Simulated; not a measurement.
# Thermal expansion of Al

Aluminum (Al), cubic, space group Fm3̄m (No. 225), a = 3.981 Å. Computed with PBE+D3(BJ) phonons from the program in the quasi-harmonic approximation.

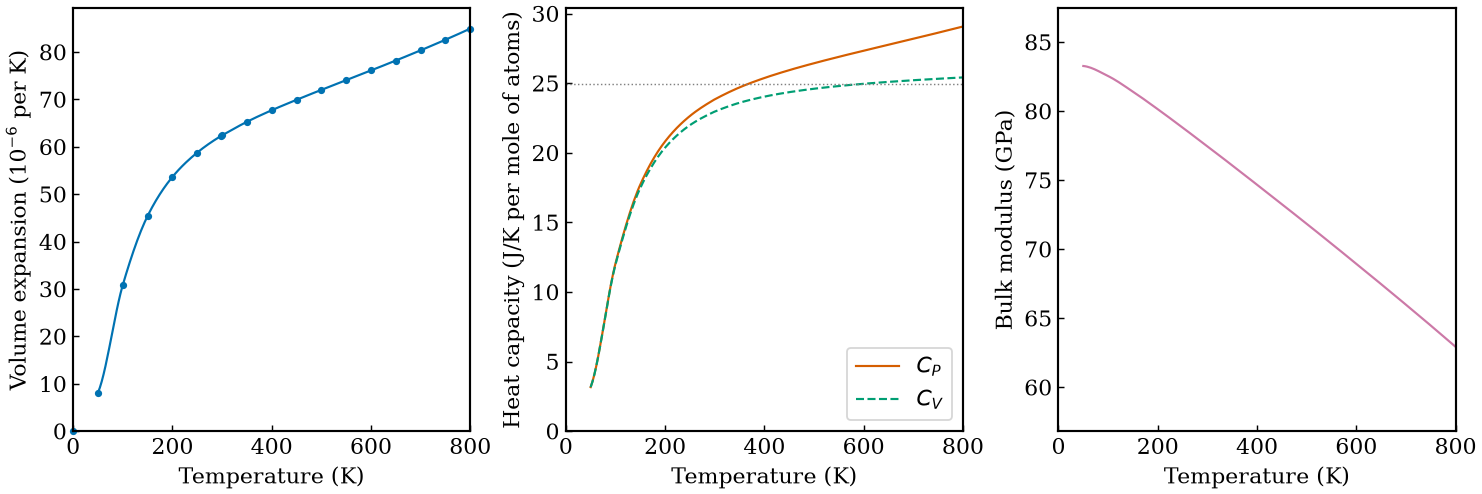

At 300 K the volume grows by 62.4 × 10⁻⁶ per kelvin, which is 20.8 × 10⁻⁶ for a length. At 800 K the heat capacity at constant pressure exceeds that at constant volume by 3.7 J/K per mole of atoms. The bulk modulus falls from 83 GPa near 0 K to 63 GPa at 800 K. The quasi-harmonic approximation behind this lets the phonons depend on the volume and on nothing else, which fails near melting.

Measured cost: 8 min on 4 threads of Arm Neoverse V1, shared host (DFPT phonons and thermal expansion, PBE+D3(BJ), Al, 1 atom, k-mesh 20×20×20, cutoff 487.2 eV, q-mesh 4×4×4).
